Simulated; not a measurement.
# The valence band of K2CdSe2O6 as photoemission sees it

Aim: the valence spectrum of K2CdSe2O6 from He I to hard X-rays, and which orbitals make each feature.

Main program and level: unnamed code; DFT, PBEsol, plane-wave PAW, default files, scalar-relativistic, in the first sound run; inputs show where later runs differ.

### 1. Starting point

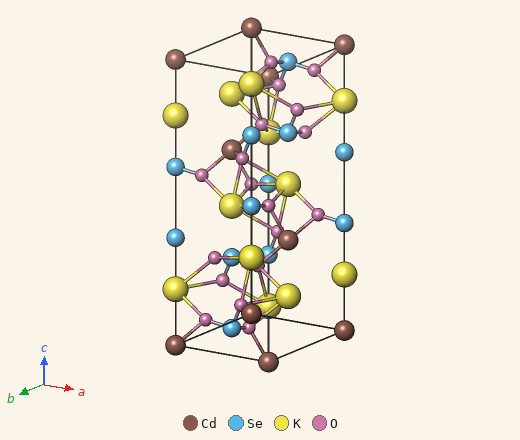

Start, viewed from a free direction; cadmium brown, selenium blue, potassium yellow, oxygen pink. This picture shows the conventional cell, with its axes. Bonds to atoms that aren't drawn are left out. Some periodic images of atoms are drawn too.

### 2. The base run

The base run gives the projected DOS, from which the spectra are built. The DOS is taken on a denser mesh than the density.

input.yaml

```yaml
crystal:
  lattice:
    - [2.84875, 1.6447265794, 6.3162]
    - [-2.84875, 1.6447265794, 6.3162]
    - [0.0, -3.2894531587, 6.3162]
  atoms:
    - { symbol: Cd, position: [0.0, 0.0, 0.0] }
    - { symbol: Se, position: [0.3760333333, 0.3760333333, 0.3760333333] }
    - { symbol: Se, position: [0.6239666667, 0.6239666667, 0.6239666667] }
    - { symbol: K, position: [0.1960733333, 0.1960733333, 0.1960733333] }
    - { symbol: K, position: [0.8039266667, 0.8039266667, 0.8039266667] }
    - { symbol: O, position: [0.25804, 0.25804, 0.72374] }
    - { symbol: O, position: [0.72374, 0.25804, 0.25804] }
    - { symbol: O, position: [0.25804, 0.72374, 0.25804] }
    - { symbol: O, position: [0.27626, 0.74196, 0.74196] }
    - { symbol: O, position: [0.74196, 0.74196, 0.27626] }
    - { symbol: O, position: [0.74196, 0.27626, 0.74196] }
kpoints:
  mp_grid: { grid: [6, 6, 6] }
  band_path:
    path:
      - [[0.0, 0.0, 0.0], [0.5, 0.5, 0.5], [0.788129, 0.211871, 0.5]]
      - [[0.5, -0.211871, 0.211871], [0.5, 0.0, 0.0], [0.0, 0.0, 0.0], [0.355936, -0.355936, 0.0]]
      - [[0.644064, 0.0, 0.355936], [0.5, 0.0, 0.5], [0.0, 0.0, 0.0]]
    npoints: 12
scf:
  occupations: { method: fermi_dirac, width: 0.02 }
  n_extra_bands: 26
hamiltonian:
  xc: pbesol
  pseudopotentials: { kind: paw }
output:
  forces: true
  stress: true
  dos:
    projected: true
    de: 0.05
    e_range: [-30, 12]
    nscf_kmesh: { grid: [8, 8, 8] }
  fatbands: true
```

Run with:

```bash
> dft run input.yaml --threads 2 --pin off --max-ram 6144MiB --backend cpu --events-out ev --progress --plain --runs-dir out
```

Numbers of over 12 decimals in the logs are rounded to 6 here.

Log:

```text
scf.n_extra_bands = 26 over 53 filled bands (N_el = 106.0): the run solves 79 bands
Engine: dft, aarch64-unknown-linux-gnu
Pseudopotentials: kind: paw
Pseudopotential: Cd, paw, valence charge 20, recommended cutoff 420 eV (normal), Cd.paw
Pseudopotential: Se, paw, valence charge 16, recommended cutoff 420 eV (normal), Se.paw
Pseudopotential: K, paw, valence charge 9, recommended cutoff 420 eV (normal), K.paw
Pseudopotential: O, paw, valence charge 6, recommended cutoff 420 eV (normal), O.paw
Functional definition: PBEsol
  exchange = pbesol_x
  correlation = pbesol_c
Crystal: 11 atoms, lattice volume = 177.564 Å³
Basis set: ecut = 420 eV, 3465 PW (Γ), exchange–correlation on 96×96×96 points (8 copies of the dense FFT grid, shifted against one another)
Bands: 79, of which v1, the nominal top of the filled ones, is band 53 counted from 1 (52 counted from 0)
Symmetry: 12 space group operations
Space group: R-3m (ITA 166), of the structure as read, at distance tolerance 5.6e-5 Å
k-points: 32 of 216
Non-local potential: Cd, projectors of the file, l = 0: 3, l = 1: 2, l = 2: 2, l = 3: 1
Non-local potential: Se, projectors of the file, l = 0: 2, l = 1: 2, l = 2: 3, l = 3: 1
Non-local potential: K, projectors of the file, l = 0: 3, l = 1: 2, l = 2: 2
Non-local potential: O, projectors of the file, l = 0: 2, l = 1: 2, l = 2: 1
PAW form: soft (Blöchl's): semilocal exchange-correlation on the pseudo side does not see the compensation charge
PAW frozen core: Cd, regenerated for the run's functional, and the local potential with it (the file was generated under x = pbe(κ = 0.804, μ = 0.219515), c = pbe(β = 0.066725))
PAW frozen core: Se, regenerated for the run's functional, and the local potential with it (the file was generated under x = pbe(κ = 0.804, μ = 0.219515), c = pbe(β = 0.066725))
PAW frozen core: K, regenerated for the run's functional, and the local potential with it (the file was generated under x = pbe(κ = 0.804, μ = 0.219515), c = pbe(β = 0.066725))
PAW frozen core: O, regenerated for the run's functional, and the local potential with it (the file was generated under x = pbe(κ = 0.804, μ = 0.219515), c = pbe(β = 0.066725))
PAW one-centre angular grid: Cd, 590 points (default); XC on 64 Gauss nodes
PAW one-centre angular grid: Se, 590 points (default); XC on 64 Gauss nodes
PAW one-centre angular grid: K, 110 points (default); XC on 64 Gauss nodes
PAW one-centre angular grid: O, 110 points (default); XC on 64 Gauss nodes
Initial density: superposition of atomic densities (neutral atoms: chi_scale 0, normalization atom), corrected by the library's trained network
Initial wavefunctions: pseudopotential atomic-orbital guess
Functional: x = pbesol(κ = 0.804, μ = 0.123457), c = pbesol(β = 0.046)
SCF iter   1: F=—  HF=-25428.828354 eV  |F-HF|=—  |Δ(HF+E_count)|=         —  Δρ=1.18e-2  dr2=2.12e-1  ethr=1.77e-3  ⟨swp⟩=6.1  Hψ=10818  notcnv=0  defer=254
preconditioner: auto → Resta (q_TF=auto, 2.504 Å⁻¹)  ε∞=3.1  [insulator: Δε(μ)=3.601 eV  Ē_g=16.477 eV  σ=0.020 eV  W_gap=1.00  n_scr=46 (ndim 8)  ℏωp=24.0 eV  f_vac=0.079  D(μ)=0.00/eV (n_scr^D=0)  ε∞_Penn≈3.1]
SCF iter   2: F=—  HF=-25428.779175 eV  |F-HF|=—  |Δ(HF+E_count)|=   4.92e-2  Δρ=3.01e-3  dr2=1.12e-2  ethr=2.00e-4  ⟨swp⟩=2.8  Hψ=4338  notcnv=0  defer=605
SCF iter   3: F=—  HF=-25428.777061 eV  |F-HF|=—  |Δ(HF+E_count)|=   2.11e-3  Δρ=1.01e-3  dr2=1.42e-3  ethr=1.05e-5  ⟨swp⟩=2.0  Hψ=3229  notcnv=0  defer=605
SCF iter   4: F=—  HF=-25428.777275 eV  |F-HF|=—  |Δ(HF+E_count)|=   2.14e-4  Δρ=2.88e-4  dr2=1.34e-4  ethr=1.34e-6  ⟨swp⟩=2.8  Hψ=3352  notcnv=0  defer=605
SCF iter   5: F=—  HF=-25428.777313 eV  |F-HF|=—  |Δ(HF+E_count)|=   3.81e-5  Δρ=7.35e-5  dr2=6.63e-6  ethr=1.27e-7  ⟨swp⟩=2.0  Hψ=3490  notcnv=0  defer=605
SCF iter   6: F=—  HF=-25428.777412 eV  |F-HF|=—  |Δ(HF+E_count)|=   9.92e-5  Δρ=2.09e-5  dr2=5.79e-7  ethr=6.26e-9  ⟨swp⟩=2.0  Hψ=3491  notcnv=0  defer=605
SCF iter   7: F=-25428.777413 eV  HF=-25428.777413 eV  |F-HF|=4.09e-8  |Δ(HF+E_count)|=   4.35e-7  Δρ=5.83e-6  dr2=5.80e-8  ethr=9.43e-11  ⟨swp⟩=10.8  Hψ=14167  notcnv=0
SCF 1 converged in 7 iterations: F = -25428.777413 eV  dr2 = 5.80e-8
  greatest PAW one-centre occupation: 1.000 electrons in one spin orbital (limit 2), on the Cd atom at site 0 (counted from 0), in its partial waves of l = 0
NSCF: frozen V_eff on 87 k-points
NSCF: frozen V_eff on 65 k-points
SCF converged after 7 iterations
Free energy (F): -25428.777413 eV
Harris-Foulkes:  -25428.777413 eV  (|F-HF|=4.09e-8)
Internal energy: -25428.777413 eV  (E = F + TS)
E sigma→0 (E₀):  -25428.777413 eV
Fermi energy:    7.543073 eV
--- Per-component energies (eV) ---
  E_band       = -1594.245398
  E_kinetic    = 2296.490533
  E_local      = -13305.730503  (includes V_loc(G=0)·N_el)
  E_nonlocal   = -812.553934
  E_hartree    = 5964.236588
  E_xc         = -1083.603726
  E_vxc        = -1302.253402  (∫ρ·V_xc dr)
  E_paw        = -10199.657511  (= ΣΔE_a)
  E_vpaw       = -398.693245  (= ΣTr[D̂ρ^β])
  E_aug_tail   = 0.013646  (compensation charges beyond the density's cutoff)
  E_ewald      = -8290.758865
  E_core_change = 2.786358  (= ΣΔE_core)
  E_smearing   = -0.000000  (= −TS)
  E_closure    = -0.000000  (closes the sum)
  Σ components = -25428.777413   (vs F -25428.777413, Δ=0.00e0)
--- Forces (eV/Å), atoms counted from 1 ---
  atom   1  Cd     0.00000000    -0.00000000    -0.00000000
  atom   2  Se     0.00000000    -0.00000000    -1.14180733
  atom   3  Se     0.00000000     0.00000000     1.14180733
  atom   4  K     -0.00000000     0.00000000     0.01536622
  atom   5  K     -0.00000000    -0.00000000    -0.01536622
  atom   6  O      0.00000000    -0.73275295     0.38178416
  atom   7  O      0.63458267     0.36637647     0.38178416
  atom   8  O     -0.63458267     0.36637647     0.38178416
  atom   9  O     -0.63458267    -0.36637647    -0.38178416
  atom  10  O      0.00000000     0.73275295    -0.38178416
  atom  11  O      0.63458267    -0.36637647    -0.38178416
  max |Σ_I F_I| component: 5.55e-17 eV/Å
--- Stress (GPa, compression-positive) ---
        2.143185       0.000000       0.000000
        0.000000       2.143185      -0.000000
        0.000000      -0.000000       0.907144
  P = ⅓ Tr σ = 1.7312 GPa (17.312 kbar)
--- Band table (eV; the first three rows and the last of 32) ---
  k-point 0: bands = [... 49 lower, 5.2612, 5.2612, 5.2861, 5.3071, 9.3716, 10.3404, 10.3404, 10.9589, ... 22 higher]
  k-point 1: bands = [... 49 lower, 5.0580, 5.1735, 5.2742, 5.4332, 9.6718, 10.3349, 10.3523, 11.2760, ... 22 higher]
  k-point 2: bands = [... 49 lower, 4.9920, 5.0954, 5.2755, 5.5691, 10.0244, 10.3719, 10.8456, 11.7550, ... 22 higher]
  k-point 31: bands = [... 49 lower, 5.1564, 5.1759, 5.2595, 5.3832, 9.7302, 10.3087, 10.5264, 10.5264, ... 22 higher]
```

Run time: 57 s. Hardware: 2 threads of Arm Neoverse V2, shared host; peak memory 0.86 GiB.

In the SCF lines HF is the Harris–Foulkes energy and dr2 the Hartree energy of the density residual, in eV; the loop may stop once dr2 is under the threshold and the program's other checks hold. Hψ counts applications of the Hamiltonian.

This step gave:

| Item | Value |
| --- | --- |
| free energy | -25428.7774 eV |
| Fermi energy | 7.543 eV |
| symmetry operations | 12 |
| pressure | 1.731 GPa |
| gap on the k-mesh | 3.723 eV |
| zero of energy | valence-band maximum |
| share of occupied states in no projected shell | 0.0097 of the occupied states in the window |
| gap on the path | 3.722 eV |
| least direct gap on the path | 4.064 eV |
| valence top on path | 0.0014 eV |

The electronic bands at the labelled points (eV, zero at the valence-band maximum; v1 is the highest filled band, c1 the lowest empty one):

| point | v4 | v3 | v2 | v1 | c1 | c2 | c3 | c4 |
| --- | --- | --- | --- | --- | --- | --- | --- | --- |
| Γ | -0.39 | -0.39 | -0.36 | -0.34 | 3.72 | 4.69 | 4.69 | 5.31 |
| T | -0.49 | -0.47 | -0.39 | -0.27 | 4.08 | 4.66 | 4.88 | 4.88 |
| H2 | -0.79 | -0.72 | -0.36 | -0.01 | 4.36 | 5.39 | 5.72 | 6.37 |
| jump to H0 | -0.79 | -0.72 | -0.36 | -0.01 | 4.36 | 5.39 | 5.72 | 6.37 |
| L | -0.70 | -0.47 | -0.37 | -0.02 | 4.51 | 4.76 | 5.55 | 6.36 |
| Γ | -0.39 | -0.39 | -0.36 | -0.34 | 3.72 | 4.69 | 4.69 | 5.31 |
| S0 | -0.80 | -0.74 | -0.37 | 0.00 | 4.33 | 5.46 | 5.68 | 6.40 |
| jump to S2 | -0.80 | -0.74 | -0.37 | 0.00 | 4.33 | 5.46 | 5.68 | 6.40 |
| F | -0.71 | -0.37 | -0.31 | -0.08 | 4.46 | 4.92 | 5.60 | 6.30 |
| Γ | -0.39 | -0.39 | -0.36 | -0.34 | 3.72 | 4.69 | 4.69 | 5.31 |

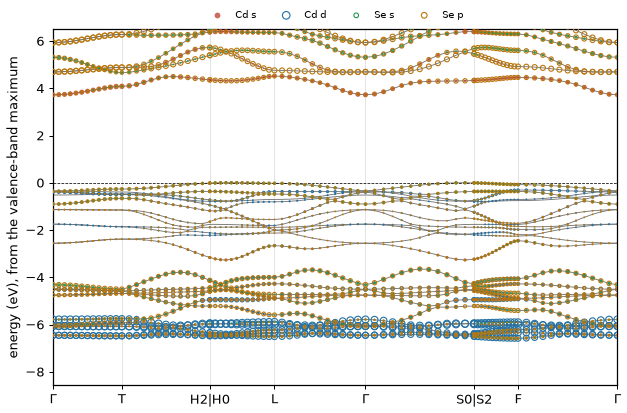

Electronic bands along the path; dots are coloured as in the legend, and their area grows with the weight.

The DOS has structure finer than the step of the table below, so its rows give means over 2.5 eV, whole bins alone (the curve runs from -28.1 to 12.8 eV). Peaks (eV: height): total -27.78: 36.9, -20.08: 25.4, -17.28: 47.8, -11.48: 31.7; O 2p -4.68: 10.5, -1.88: 21.4, -0.68: 16.4, -0.48: 14.3; K 3p -11.48: 30.5, -11.18: 21.1; Cd 4d -6.38: 17.4, -5.98: 20.1; Se 4p -17.28: 7.45, -4.68: 4.04, 4.82: 2.99, 6.22: 2.94.

* holds the states left over by the projection beside any projected weight of its own, shared among the starred shells. Table of DOS by E, zero at the valence-band maximum; means over each step; 7 of 12 lines; values in states/eV/cell:

| E (eV) | total | O 2p | K 3p | Cd 4d | Se 4p | O 2s | Se 4s |
| --- | --- | --- | --- | --- | --- | --- | --- |
| -22.5 | 0 | 0 | 0 | 0 | 0 | 0 | 0 |
| -20.0 | 1.60 | 0.125 | 0.00109 | 0.00265 | 0.0544 | 0.835 | 0.523 |
| -17.5 | 3.20 | 0.0576 | 0.00553 | 0.0125 | 0.495 | 2.57 | 7.0e-4 |
| -15.0 | 0 | 0 | 0 | 0 | 0 | 0 | 0 |
| -12.5 | 3.76 | 0.0653 | 3.61 | 0.00176 | 0.0127 | 0.0213 | 0.0292 |
| -10.0 | 2.64 | 0.339 | 1.11 | 0.0372 | 0.0523 | 0.528 | 0.540 |
| -7.5 | 1.86 | 0.361 | 0 | 1.32 | 0.137 | 0.0132 | 0.0129 |
| -5.0 | 6.82 | 2.66 | 0 | 2.39 | 1.16 | 0.350 | 0.0451 |
| -2.5 | 5.15 | 4.59 | 0 | 0.0876 | 0.143 | 0.0510 | 0.00691 |
| 0.0 | 4.57 | 3.90 | 0 | 0.134 | 0.221 | 0.00754 | 0.145 |
| 2.5 | 9.8e-4 | 2.8e-5 | 0 | 0 | 1.9e-4 | 1.8e-4 | 0 |
| 5.0 | 3.18 | 0.840 | 0 | 0.00125 | 1.16 | 0.224 | 0.0672 |
| 7.5 | 4.72 | 0.801 | 0 | 0.00284 | 0.901 | 0.120 | 0.182 |
| 10.0 | 8.36 | 0.300 | 0 | 0.00114 | 0.232 | 0.0270 | 0.0245 |

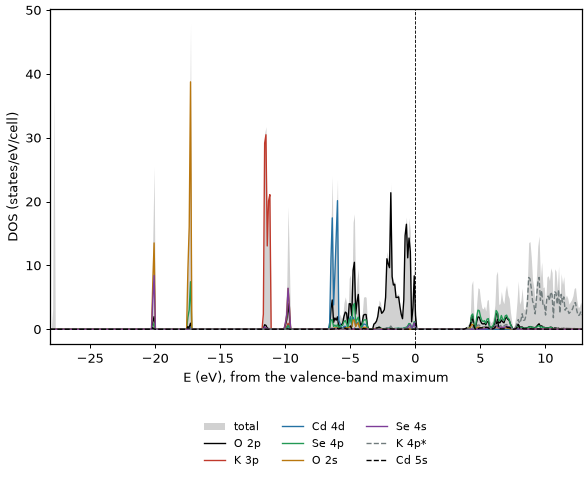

DOS against E.

This run's widths, added to any smearing of the DOS itself: Gaussian 0.6 eV, Lorentzian 0.1 eV plus 0.08 an eV of depth. Table of intensity by binding energy, zero at the valence-band maximum; values in % of the maximum within 13 eV:

| binding energy (eV) | 21.2 eV | 40.8 eV | 400 eV | 1486.7 eV | 5414.7 eV |
| --- | --- | --- | --- | --- | --- |
| 0 | 42.8 | 40.9 | 14.2 | 8.82 | 20.6 |
| 5 | 50.1 | 52.6 | 41.3 | 36.0 | 46.2 |
| 10 | - | 10.2 | 28.9 | 21.3 | 50.6 |
| 15 | - | 1.60 | 6.25 | 4.17 | 7.08 |
| 20 | - | 4.76 | 15.9 | 13.3 | 36.3 |
| 25 | - | 0.304 | 3.20 | 3.57 | 10.8 |

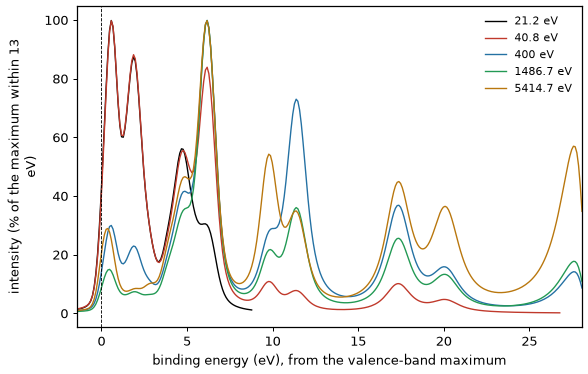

Intensity against binding energy.

Maxima picked by a test of local sharpness, so broad peaks and shoulders can be missing; peaks within 0.45 eV of a curve's cut are left out. Valence peaks, by row:

| photon energy (eV) | binding energy (eV) | height (% of the maximum within 13 eV) | main shell | its share (%) |
| --- | --- | --- | --- | --- |
| 21.2 | 4.7 | 56.3 | O 2p | 66.01 |
| 21.2 | 1.9 | 87.53 | O 2p | 97.25 |
| 21.2 | 0.6005 | 100 | O 2p | 94.18 |
| 40.8 | 17.35 | 10.17 | O 2s | 84.48 |
| 40.8 | 11.35 | 7.821 | K 3p | 64.41 |
| 40.8 | 9.8 | 10.91 | O 2p | 50 |
| 40.8 | 6.15 | 84.08 | Cd 4d | 81.57 |
| 40.8 | 4.75 | 55.63 | O 2p | 67.12 |
| 40.8 | 1.9 | 88.31 | O 2p | 97.03 |
| 40.8 | 0.6005 | 100 | O 2p | 94.8 |
| 400 | 27.6 | 14.24 | K 3s | 96.36 |
| 400 | 20 | 15.92 | O 2s | 75.12 |
| 400 | 17.35 | 36.95 | O 2s | 90.38 |
| 400 | 11.4 | 73.15 | K 3p | 94.71 |
| 400 | 6.15 | 100 | Cd 4d | 91.68 |
| 400 | 4.85 | 41.68 | Cd 4d | 50.96 |
| 400 | 1.9 | 23.02 | O 2p | 78.49 |
| 400 | 0.5505 | 30.11 | O 2p | 66 |
| 1487 | 27.6 | 17.8 | K 3s | 97.83 |
| 1487 | 20.05 | 13.34 | O 2s | 57.78 |
| 1487 | 17.35 | 25.66 | O 2s | 84.06 |
| 1487 | 11.4 | 36.12 | K 3p | 90.48 |
| 1487 | 9.85 | 21.8 | Se 4s | 34.38 |
| 1487 | 6.15 | 100 | Cd 4d | 94.14 |
| 1487 | 1.95 | 7.415 | Cd 4d | 40.65 |
| 1487 | 0.4505 | 15.07 | Cd 4d | 41.35 |
| 5415 | 27.6 | 57.15 | K 3s | 98.58 |
| 5415 | 20.05 | 36.52 | Se 4s | 57.13 |
| 5415 | 17.35 | 45 | O 2s | 79.85 |
| 5415 | 11.35 | 35 | K 3p | 73.8 |
| 5415 | 9.8 | 54.41 | Se 4s | 66.4 |
| 5415 | 6.15 | 100 | Cd 4d | 87.41 |
| 5415 | 4.85 | 46.64 | Cd 4d | 43.42 |
| 5415 | 0.3505 | 29.08 | Se 4s | 56.47 |

The intensity has structure finer than the step of the table below, so its rows give means over 2.5 eV, whole bins alone (the curve runs from -28.1 to 1.42 eV). Peaks (eV: height): Se K-beta valence -17.38: 34.7, -4.78: 100.0; Se K-beta valence, E along x -17.38: 48.8, -4.78: 85.0; Se K-beta valence, E along y -17.38: 48.8, -4.78: 85.0; Se K-beta valence, E along z -4.68: 130; Se L3-N1 -20.08: 66.3, -9.78: 99.9, -0.28: 40.6.

Shapes are the site's partial DOS without matrix elements, which overweights lines from ligand s bands. Intensity against emission energy less the core level's binding energy, zero at the valence-band maximum; means over each step; 7 of 9 lines; values in % of the unpolarised maximum:

| emission energy less the core level's binding energy (eV) | Se K-beta valence | Se K-beta valence, E along x | Se K-beta valence, E along y | Se K-beta valence, E along z | Se L3-N1 | O K | O K, E along x |
| --- | --- | --- | --- | --- | --- | --- | --- |
| -25.0 | 3.01 | 3.23 | 3.23 | 2.55 | 5.07 | 0.0819 | 0.0916 |
| -22.5 | 6.17 | 6.43 | 6.43 | 5.65 | 18.2 | 0.223 | 0.261 |
| -20.0 | 15.5 | 18.0 | 18.0 | 10.6 | 53.4 | 0.834 | 0.996 |
| -17.5 | 31.0 | 43.1 | 43.1 | 6.79 | 17.0 | 0.586 | 0.600 |
| -15.0 | 16.8 | 22.1 | 22.1 | 6.34 | 7.87 | 0.291 | 0.310 |
| -12.5 | 10.6 | 10.1 | 10.1 | 11.7 | 16.8 | 0.786 | 0.849 |
| -10.0 | 15.6 | 10.8 | 10.8 | 25.3 | 70.3 | 3.07 | 3.78 |
| -7.5 | 37.6 | 29.0 | 29.0 | 54.8 | 20.8 | 4.19 | 4.71 |
| -5.0 | 89.1 | 73.4 | 73.4 | 121 | 11.3 | 22.6 | 24.6 |
| -2.5 | 51.0 | 35.5 | 35.5 | 82.0 | 7.97 | 42.0 | 41.1 |
| 0.0 | 29.2 | 11.6 | 11.6 | 64.4 | 23.6 | 37.4 | 32.6 |

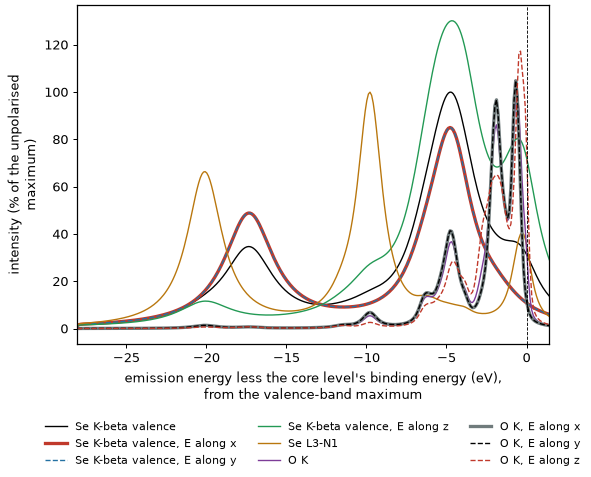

Intensity, plotted against emission energy less the core level's binding energy.

Recipe: projected DOS times atomic cross section and asymmetry factor (linear light, 0° from the polarisation), occupied states only, Fermi edge at 77 K, a Lorentzian width of 0.1 eV growing by 0.08 eV per eV of binding energy, and a resolution of 0.6 eV. Curves are cut 10 eV under the photon energy, above any shell that the free atom's threshold puts out of reach, or at the lower edge of the window: 8.8 eV at 21.2 eV, 26.8 eV at 40.8 eV, 28.1 eV at 400 eV, 28.1 eV at 1486.7 eV and 28.1 eV at 5414.7 eV. A star in tables and legends marks shells that hold the states left over by the projection (1.0 % of the filled ones), a stand-in for orbitals that the files don't project on. Matrix elements of the solid and inelastic losses aren't modelled, nor non-dipole terms, which matter above 3 keV.

How the area divides among the shells (%):

| shell | 21.2 eV | 40.8 eV | 400 eV | 1486.7 eV | 5414.7 eV |
| --- | --- | --- | --- | --- | --- |
| Cd 4d | 4.8 | 26.0 | 29.2 | 39.7 | 22.9 |
| Se 4s | 0.0 | 0.4 | 3.1 | 7.0 | 20.8 |
| Se 4p | 13.7 | 1.1 | 3.7 | 6.9 | 8.2 |
| K 3s | 0.0 | 0.0 | 5.2 | 8.7 | 17.5 |
| K 3p | 0.0 | 2.0 | 23.5 | 14.7 | 7.2 |
| O 2s | 0.0 | 7.3 | 23.8 | 20.4 | 21.1 |
| O 2p | 81.4 | 63.1 | 11.2 | 1.9 | 0.4 |

Cross sections used, in Mb an electron:

| shell | 21.2 eV | 40.8 eV | 400 eV | 1486.7 eV | 5414.7 eV |
| --- | --- | --- | --- | --- | --- |
| Cd 4d | 0.96 | 3.6 | 0.043 | 0.0026 | 4.5e-5 |
| Se 4s | - | 0.075 | 0.0099 | 0.0011 | 8.1e-5 |
| Se 4p | 2.0 | 0.14 | 0.0076 | 6.9e-4 | 2.4e-5 |
| K 3s | - | - | 0.024 | 0.0019 | 9.8e-5 |
| K 3p | - | 0.19 | 0.023 | 8.2e-4 | 1.4e-5 |
| O 2s | - | 0.40 | 0.023 | 9.4e-4 | 2.4e-5 |
| O 2p | 2.7 | 1.6 | 0.0053 | 6.3e-5 | 4.6e-7 |

At this level the gap is 3.72 eV on the path.

(Part 1 of 3 ends here.)

[Logs are printed without paths, hosts, clocks, repeated set-up lines and the standing remarks that a program may print on its own settings, such as how far it seeks lower states.]

[Hosts, paths, dates, database ids (printed as entryN), source tags and the programs' standing remarks are cut or masked in the printed files.]

[Maps of the electrostatic potential energy from the program leave out the sawtooth potential of an applied field or a dipole correction, so their vacuum need not be flat; work functions include it.]

[Peak lists hold at most the 14 tallest peaks of each spectrum; further lines can be left out.]
